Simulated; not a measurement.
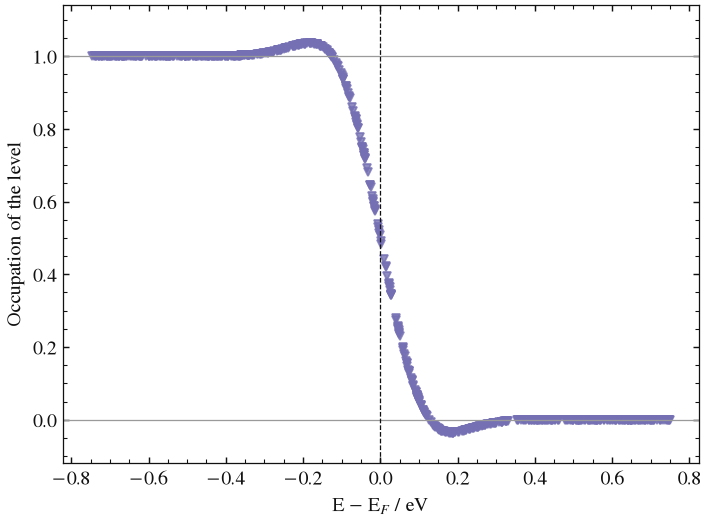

Occupations of the one-electron levels of the k mesh against their energy, from a run on Zr₂Ir, space group I4/mcm (No. 140), 6 atoms in the cell, with the program.

### Name the smearing function and its width.

Methfessel-Paxton smearing with a width of 0.15 eV. The occupations overshoot on both sides, up to 1.035 below the Fermi level and down to −0.035 above it; for the first-order scheme these extremes (±0.035) lie 1.22 widths, here 0.18 eV, from the Fermi level.

The run behind this (6 atoms in its input) needed 20 min of wall time on one thread of Arm Neoverse V1. The host was shared, so the time is rough. The program was a development build.
